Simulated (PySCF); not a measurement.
# CaH3⁻ at other levels of theory

What do other methods print for CaH3⁻?

Program: PySCF 2.14.0. Level of theory: each script names its method and basis. These are calculated values, not measurements.

**1. The system as given**

CaH3⁻: 4 atoms, charge -1, spin multiplicity 1.

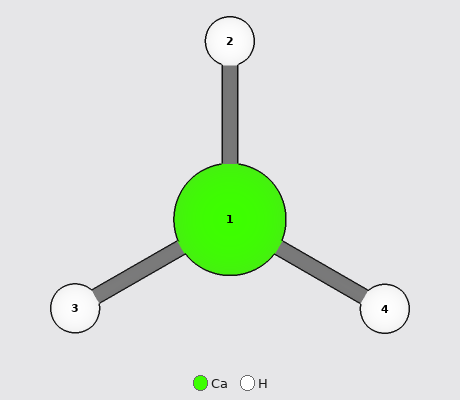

As it starts; calcium green, hydrogen white; atoms are numbered from 1 in the order of the file.

**2. The base run**

File input.py:

```python
from pyscf import gto, scf, mp

mol = gto.M(
    atom='Ca 0 0 0; H 2.134 0 0; H -1.067 1.8481 0; H -1.067 -1.8481 0',
    basis='x2c-tzvpall',
    charge=-1,
    spin=0,
    verbose=4,
)
mf = scf.RHF(mol)
mf = mf.sfx2c1e()
mf.kernel()
mp.MP2(mf, frozen=5).kernel()
mf.dip_moment()
print('orbital energies (hartree):', mf.mo_energy[..., max(0, mol.nelec[1]-3):mol.nelec[0]+3].round(4))
```

Launch:

```
> OMP_NUM_THREADS=1 python input.py
```

What it wrote (excerpt; [...] marks lines left out):

```text
[lines on the frontier levels of each cycle are left out]
PySCF version 2.14.0

[INPUT] verbose = 4
[INPUT] num. atoms = 4
[INPUT] num. electrons = 24
[INPUT] charge = -1
[INPUT] spin (= nelec alpha-beta = 2S) = 0
[INPUT] symmetry False subgroup None
[INPUT] Mole.unit = angstrom
[INPUT] Symbol           X                Y                Z      unit          X                Y                Z       unit  Magmom
[INPUT]  1 Ca     0.000000000000   0.000000000000   0.000000000000 AA    0.000000000000   0.000000000000   0.000000000000 Bohr   0.0
[INPUT]  2 H      2.134000000000   0.000000000000   0.000000000000 AA    4.032675549822   0.000000000000   0.000000000000 Bohr   0.0
[INPUT]  3 H     -1.067000000000   1.848100000000   0.000000000000 AA   -2.016337774911   3.492402850809   0.000000000000 Bohr   0.0
[INPUT]  4 H     -1.067000000000  -1.848100000000   0.000000000000 AA   -2.016337774911  -3.492402850809   0.000000000000 Bohr   0.0

nuclear repulsion = 15.307956263084
number of shells = 9
number of NR pGTOs = 97
number of NR cGTOs = 54
basis = x2c-tzvpall
ecp = {}

******** <class 'pyscf.x2c.sfx2c1e.sfX2C1eRHF'> ********
method = sfX2C1eRHF
initial guess = minao
damping factor = 0
level_shift factor = 0
DIIS = <class 'pyscf.scf.diis.CDIIS'>
diis_start_cycle = 1
diis_space = 8
diis_damp = 0
SCF conv_tol = 1e-09
SCF conv_tol_grad = None
SCF max_cycles = 50
direct_scf = True
direct_scf_tol = 1e-13

******** <class 'pyscf.x2c.sfx2c1e.SpinFreeX2CHelper'> ********
approx = 1e
xuncontract = 1
Set gradient conv threshold to 3.16228e-05
Initial guess from minao.
init E= -680.816014938502
cycle= 1 E= -681.296265947901  delta_E= -0.48  |g|= 0.196  |ddm|= 1.57
cycle= 2 E= -681.324404401496  delta_E= -0.0281  |g|= 0.0456  |ddm|= 0.468
cycle= 3 E= -681.326796099849  delta_E= -0.00239  |g|= 0.0102  |ddm|= 0.158
cycle= 4 E= -681.326942660766  delta_E= -0.000147  |g|= 0.00203  |ddm|= 0.0345
cycle= 5 E= -681.326947757083  delta_E= -5.1e-06  |g|= 0.000463  |ddm|= 0.00479
cycle= 6 E= -681.326947941814  delta_E= -1.85e-07  |g|= 5.11e-05  |ddm|= 0.00141
cycle= 7 E= -681.326947943689  delta_E= -1.87e-09  |g|= 7.64e-06  |ddm|= 0.000208
cycle= 8 E= -681.326947943729  delta_E= -4.07e-11  |g|= 1.46e-06  |ddm|= 1.86e-05
Extra cycle  E= -681.326947943731  delta_E= -1.59e-12  |g|= 5.76e-07  |ddm|= 2.31e-06
converged SCF energy = -681.326947943731

******** <class 'pyscf.mp.mp2.RMP2'> ********
nocc = 7, nmo = 49
frozen orbitals 5
E(RMP2) = -681.565504869251  E_corr = -0.238556925520034
E(SCS-RMP2) = -681.567669213225  E_corr = -0.240721269493599
E_corr(same-spin) = -0.052554278227434
E_corr(oppo-spin) = -0.1860026472926
Dipole moment(X, Y, Z, Debye):  0.00000,  0.00000,  0.00000
orbital energies (hartree): [-0.1904 -0.1534 -0.1534  0.1655  0.2034  0.2054]
```

It took 2.1 s on 1 thread of Arm Neoverse N1, shared host; peak memory 0.13 GiB.

In short: E(SCF) = -681.326948 Eh, 8 cycles, E(MP2) − E(SCF) = -0.23856 Eh.

The dipole of an ion depends on the origin.

**3. Mn15l (RKS)**

Run 1 changes functional: none (Hartree–Fock) → mn15l; SCF type: RHF → RKS; step after the SCF: mp2 → analyze.

File input.py:

```python
from pyscf import gto, dft

mol = gto.M(
    atom='Ca 0 0 0; H 2.134 0 0; H -1.067 1.8481 0; H -1.067 -1.8481 0',
    basis='x2c-tzvpall',
    charge=-1,
    spin=0,
    verbose=4,
)
mf = dft.RKS(mol, xc='mn15l')
mf = mf.sfx2c1e()
mf.kernel()
mf.analyze()
print('orbital energies (hartree):', mf.mo_energy[..., max(0, mol.nelec[1]-3):mol.nelec[0]+3].round(4))
```

Launch:

```
> OMP_NUM_THREADS=1 python input.py
```

What it wrote:

```text
[... 22 set-up lines left out, the same as in an earlier log ...]
******** <class 'pyscf.x2c.sfx2c1e.sfX2C1eRKS'> ********
method = sfX2C1eRKS
[... 12 set-up lines left out, the same as in an earlier log ...]
XC library pyscf.dft.libxc version 7.0.0
    S. Lehtola, C. Steigemann, M. J.T. Oliveira, and M. A.L. Marques.,  SoftwareX 7, 1–5 (2018)
XC functionals = mn15l
    H. S. Yu, X. He, and D. G. Truhlar.,  J. Chem. Theory Comput. 12, 1280-1293 (2016)
    H. S. Yu, X. He, and D. G. Truhlar.,  J. Chem. Theory Comput. 12, 1280-1293 (2016)
radial grids:
    Treutler-Ahlrichs [JCP 102, 346 (1995); DOI:10.1063/1.469408] (M4) radial grids
[... 1 set-up line left out, the same as in an earlier log ...]
becke partition: Becke, JCP 88, 2547 (1988); DOI:10.1063/1.454033
pruning grids: <function nwchem_prune>
grids dens level: 3
symmetrized grids: False
atomic radii adjust function: <function treutler_atomic_radii_adjust>
small_rho_cutoff = 0
[... 6 set-up lines left out, the same as in an earlier log ...]
tot grids = 49848
init E= -682.099564762699
  HOMO = -0.277030864431679  LUMO = -0.0668148942427043  gap/eV = 5.72027
cycle= 1 E= -682.419629938396  delta_E= -0.32  |g|= 0.282  |ddm|= 1.83
  HOMO = 0.0292668799058139  LUMO = 0.114151773821314  gap/eV = 2.30984
cycle= 2 E= -682.449145636073  delta_E= -0.0295  |g|= 0.173  |ddm|= 0.906
  HOMO = -0.0346381494799628  LUMO = 0.09021152505662  gap/eV = 3.39733
cycle= 3 E= -682.469657075486  delta_E= -0.0205  |g|= 0.0277  |ddm|= 0.377
  HOMO = -0.0310522393420254  LUMO = 0.091520233381273  gap/eV = 3.33537
cycle= 4 E= -682.47005744201  delta_E= -0.0004  |g|= 0.00439  |ddm|= 0.0537
  HOMO = -0.0313845724552192  LUMO = 0.0912206729094933  gap/eV = 3.33626
cycle= 5 E= -682.47006422697  delta_E= -6.78e-06  |g|= 0.0016  |ddm|= 0.00733
  HOMO = -0.0313082901030781  LUMO = 0.0911648553903657  gap/eV = 3.33266
cycle= 6 E= -682.470065266184  delta_E= -1.04e-06  |g|= 0.000261  |ddm|= 0.00328
  HOMO = -0.0313925939203393  LUMO = 0.0910546273140791  gap/eV = 3.33196
cycle= 7 E= -682.470065293374  delta_E= -2.72e-08  |g|= 4.29e-05  |ddm|= 0.00039
  HOMO = -0.0314163763623773  LUMO = 0.0910214536104244  gap/eV = 3.33170
cycle= 8 E= -682.470065294627  delta_E= -1.25e-09  |g|= 5.46e-06  |ddm|= 0.000138
  HOMO = -0.0314170155678389  LUMO = 0.0910181177279044  gap/eV = 3.33163
cycle= 9 E= -682.470065294649  delta_E= -2.23e-11  |g|= 6.78e-07  |ddm|= 2.06e-05
  HOMO = -0.0314169504326101  LUMO = 0.0910180502715754  gap/eV = 3.33163
Extra cycle  E= -682.470065294649  delta_E= 6.82e-13  |g|= 4.12e-07  |ddm|= 1.26e-06
converged SCF energy = -682.470065294649
**** SCF Summaries ****
Total Energy =                        -682.470065294648748
Nuclear Repulsion Energy =              15.307956263083966
One-electron Energy =                 -967.735313124572826
Two-electron Energy =                  269.957291566840183
Two-electron Coulomb Energy =          307.753200343277911
DFT Exchange-Correlation Energy =      -37.795908776437727
HOMO-LUMO gap [eV] =                     3.331626066520563
**** MO energy ****
MO #1   energy= -145.755454909524  occ= 2
MO #2   energy= -15.2608763338751  occ= 2
MO #3   energy= -12.2931042205824  occ= 2
MO #4   energy= -12.2903874501289  occ= 2
MO #5   energy= -12.2903869909093  occ= 2
MO #6   energy= -1.60738384748882  occ= 2
MO #7   energy= -0.865942093832345 occ= 2
MO #8   energy= -0.850656265823445 occ= 2
MO #9   energy= -0.850655209445065 occ= 2
MO #10  energy= -0.0603450056221702 occ= 2
MO #11  energy= -0.0314275869676599 occ= 2
MO #12  energy= -0.0314169504326101 occ= 2
MO #13  energy= 0.0910180502715754 occ= 0
MO #14  energy= 0.111453158285963  occ= 0
MO #15  energy= 0.126276173901665  occ= 0
MO #16  energy= 0.126297227761439  occ= 0
MO #17  energy= 0.163925858343949  occ= 0
MO #18  energy= 0.163937401568933  occ= 0
MO #19  energy= 0.187520112812587  occ= 0
MO #20  energy= 0.211278254252626  occ= 0
MO #21  energy= 0.211337315785292  occ= 0
MO #22  energy= 0.23848602642688   occ= 0
MO #23  energy= 0.292471559872808  occ= 0
MO #24  energy= 0.327817018869027  occ= 0
MO #25  energy= 0.327825658771621  occ= 0
MO #26  energy= 0.345895824002367  occ= 0
MO #27  energy= 0.345899662088048  occ= 0
MO #28  energy= 0.346092249994018  occ= 0
MO #29  energy= 0.402066858121727  occ= 0
MO #30  energy= 0.40208909615472   occ= 0
MO #31  energy= 0.558524491704249  occ= 0
MO #32  energy= 0.564128939303916  occ= 0
MO #33  energy= 0.564146686310028  occ= 0
MO #34  energy= 1.14248931484111   occ= 0
MO #35  energy= 1.16028121442901   occ= 0
MO #36  energy= 1.16028455239447   occ= 0
MO #37  energy= 1.56986026091585   occ= 0
MO #38  energy= 1.5822337032428    occ= 0
MO #39  energy= 1.58223819702079   occ= 0
MO #40  energy= 1.62750863984331   occ= 0
MO #41  energy= 1.62750932491116   occ= 0
MO #42  energy= 1.64532689931979   occ= 0
MO #43  energy= 1.79442804534812   occ= 0
MO #44  energy= 1.83382062988147   occ= 0
MO #45  energy= 1.87154959209474   occ= 0
MO #46  energy= 1.87159269250142   occ= 0
MO #47  energy= 1.89499823967201   occ= 0
MO #48  energy= 1.89504132887792   occ= 0
MO #49  energy= 2.11769582087924   occ= 0
MO #50  energy= 2.26783787644276   occ= 0
MO #51  energy= 2.26785415369927   occ= 0
MO #52  energy= 2.94953759967322   occ= 0
MO #53  energy= 3.01056978159507   occ= 0
MO #54  energy= 3.01059240349104   occ= 0
 ** Mulliken pop on meta-lowdin orthogonal AOs  **
 ** Mulliken pop  **
pop of  0 Ca 1s           2.00000
pop of  0 Ca 2s           1.99994
pop of  0 Ca 3s           1.99950
pop of  0 Ca 4s           0.78009
pop of  0 Ca 5s           0.00532
pop of  0 Ca 6s           0.00035
pop of  0 Ca 2px          1.99999
pop of  0 Ca 2py          1.99999
pop of  0 Ca 2pz          1.99999
pop of  0 Ca 3px          1.99977
pop of  0 Ca 3py          1.99977
pop of  0 Ca 3pz          1.99980
pop of  0 Ca 4px          0.06520
pop of  0 Ca 4py          0.06517
pop of  0 Ca 4pz          0.00008
pop of  0 Ca 5px          0.00145
pop of  0 Ca 5py          0.00145
pop of  0 Ca 5pz          0.00012
pop of  0 Ca 6px          0.00572
pop of  0 Ca 6py          0.00572
pop of  0 Ca 6pz          0.00000
pop of  0 Ca 3dxy         0.03800
pop of  0 Ca 3dyz         0.00000
pop of  0 Ca 3dz^2        0.01498
pop of  0 Ca 3dxz         0.00000
pop of  0 Ca 3dx2-y2      0.03798
pop of  0 Ca 4dxy         0.00611
pop of  0 Ca 4dyz         0.00000
pop of  0 Ca 4dz^2        0.00543
pop of  0 Ca 4dxz         0.00000
pop of  0 Ca 4dx2-y2      0.00609
pop of  0 Ca 5dxy         0.00111
pop of  0 Ca 5dyz         0.00000
pop of  0 Ca 5dz^2        0.00021
pop of  0 Ca 5dxz         0.00000
pop of  0 Ca 5dx2-y2      0.00111
pop of  1 H 1s            1.60374
pop of  1 H 2s            0.04051
pop of  1 H 3s            0.00732
pop of  1 H 2px           0.00158
pop of  1 H 2py           0.00002
pop of  1 H 2pz           0.00000
pop of  2 H 1s            1.60376
pop of  2 H 2s            0.04051
pop of  2 H 3s            0.00732
pop of  2 H 2px           0.00041
pop of  2 H 2py           0.00119
pop of  2 H 2pz           0.00000
pop of  3 H 1s            1.60376
pop of  3 H 2s            0.04051
pop of  3 H 3s            0.00732
pop of  3 H 2px           0.00041
pop of  3 H 2py           0.00119
pop of  3 H 2pz           0.00000
 ** Mulliken atomic charges  **
charge of    0Ca =      0.95955
charge of    1H =     -0.65317
charge of    2H =     -0.65319
charge of    3H =     -0.65319
Dipole moment(X, Y, Z, Debye):  0.00094,  0.00000,  0.00000
orbital energies (hartree): [-0.0603 -0.0314 -0.0314  0.091   0.1115  0.1263]
```

It took 6.2 s on 1 thread of Arm Neoverse N1, shared host; peak memory 0.25 GiB.

Result: E(SCF) = -682.470065 Eh, 9 cycles.

**4. Frozen orbitals none**

Run 2 changes frozen orbitals: 5 → none.

Edit input.py of step 2 so:

```diff
@@ -12,3 +12,3 @@
 mf.kernel()
-mp.MP2(mf, frozen=5).kernel()
+mp.MP2(mf).kernel()
 mf.dip_moment()
```

Launch:

```
> OMP_NUM_THREADS=1 python input.py
```

What it wrote (excerpt; [...] marks lines left out):

```text
[lines on the frontier levels of each cycle are left out]
[... 42 set-up lines left out, the same as in an earlier log ...]
init E= -680.816014938502
cycle= 1 E= -681.296265947901  delta_E= -0.48  |g|= 0.196  |ddm|= 1.57
cycle= 2 E= -681.324404401496  delta_E= -0.0281  |g|= 0.0456  |ddm|= 0.468
cycle= 3 E= -681.326796099849  delta_E= -0.00239  |g|= 0.0102  |ddm|= 0.158
cycle= 4 E= -681.326942660766  delta_E= -0.000147  |g|= 0.00203  |ddm|= 0.0345
cycle= 5 E= -681.326947757083  delta_E= -5.1e-06  |g|= 0.000463  |ddm|= 0.00479
cycle= 6 E= -681.326947941814  delta_E= -1.85e-07  |g|= 5.11e-05  |ddm|= 0.00141
cycle= 7 E= -681.326947943689  delta_E= -1.87e-09  |g|= 7.64e-06  |ddm|= 0.000208
cycle= 8 E= -681.326947943729  delta_E= -4.07e-11  |g|= 1.46e-06  |ddm|= 1.86e-05
Extra cycle  E= -681.326947943731  delta_E= -1.59e-12  |g|= 5.76e-07  |ddm|= 2.31e-06
converged SCF energy = -681.326947943731

******** <class 'pyscf.mp.mp2.RMP2'> ********
nocc = 12, nmo = 54
E(RMP2) = -681.583613353523  E_corr = -0.256665409792437
E(SCS-RMP2) = -681.584292751978  E_corr = -0.257344808247034
E_corr(same-spin) = -0.0584465578891052
E_corr(oppo-spin) = -0.198218851903332
Dipole moment(X, Y, Z, Debye):  0.00000,  0.00000,  0.00000
orbital energies (hartree): [-0.1904 -0.1534 -0.1534  0.1655  0.2034  0.2054]
```

Run time: 1.9 s. Hardware: 1 thread of Arm Neoverse N1, shared host.

This run: E(SCF) = -681.326948 Eh (no change), 8 cycles, E(MP2) − E(SCF) = -0.25667 Eh.

**5. Stability test**

Run 3 changes step after the SCF: mp2 → stability.

Edit input.py of step 2 so:

```diff
@@ -1,2 +1,2 @@
-from pyscf import gto, scf, mp
+from pyscf import gto, scf
 
@@ -12,3 +12,3 @@
 mf.kernel()
-mp.MP2(mf, frozen=5).kernel()
+mf.stability(internal=True, external=True)
 mf.dip_moment()
```

Launch:

```
> OMP_NUM_THREADS=1 python input.py
```

What it wrote (excerpt; [...] marks lines left out):

```text
[lines on the frontier levels of each cycle are left out]
[... 42 set-up lines left out, the same as in an earlier log ...]
init E= -680.816014938502
cycle= 1 E= -681.296265947901  delta_E= -0.48  |g|= 0.196  |ddm|= 1.57
cycle= 2 E= -681.324404401496  delta_E= -0.0281  |g|= 0.0456  |ddm|= 0.468
cycle= 3 E= -681.326796099849  delta_E= -0.00239  |g|= 0.0102  |ddm|= 0.158
cycle= 4 E= -681.326942660766  delta_E= -0.000147  |g|= 0.00203  |ddm|= 0.0345
cycle= 5 E= -681.326947757083  delta_E= -5.1e-06  |g|= 0.000463  |ddm|= 0.00479
cycle= 6 E= -681.326947941814  delta_E= -1.85e-07  |g|= 5.11e-05  |ddm|= 0.00141
cycle= 7 E= -681.326947943689  delta_E= -1.87e-09  |g|= 7.64e-06  |ddm|= 0.000208
cycle= 8 E= -681.326947943729  delta_E= -4.07e-11  |g|= 1.46e-06  |ddm|= 1.86e-05
Extra cycle  E= -681.326947943731  delta_E= -1.59e-12  |g|= 5.76e-07  |ddm|= 2.31e-06
converged SCF energy = -681.326947943731
rhf_internal: lowest eigs of H = [0.71369806 0.71370436 0.82050415]
<class 'pyscf.x2c.sfx2c1e.sfX2C1eRHF'> wavefunction is stable in the internal stability analysis
rhf_real2complex: lowest eigs of H = [0.16836909 0.16837145 0.18680908]
<class 'pyscf.x2c.sfx2c1e.sfX2C1eRHF'> wavefunction is stable in the real -> complex stability analysis
rhf_external: lowest eigs of H = [0.10740778 0.10741734 0.11863062]
<class 'pyscf.x2c.sfx2c1e.sfX2C1eRHF'> wavefunction is stable in the RHF/RKS -> UHF/UKS stability analysis
Dipole moment(X, Y, Z, Debye):  0.00000,  0.00000,  0.00000
orbital energies (hartree): [-0.1904 -0.1534 -0.1534  0.1655  0.2034  0.2054]
```

Run time: 2.6 s. Hardware: 1 thread of Arm Neoverse N1, shared host.

This run: E(SCF) = -681.326948 Eh (no change), 8 cycles, internal stable; real -> complex stable; RHF/RKS -> UHF/UKS stable.

(Continued in part 2 of 2.)
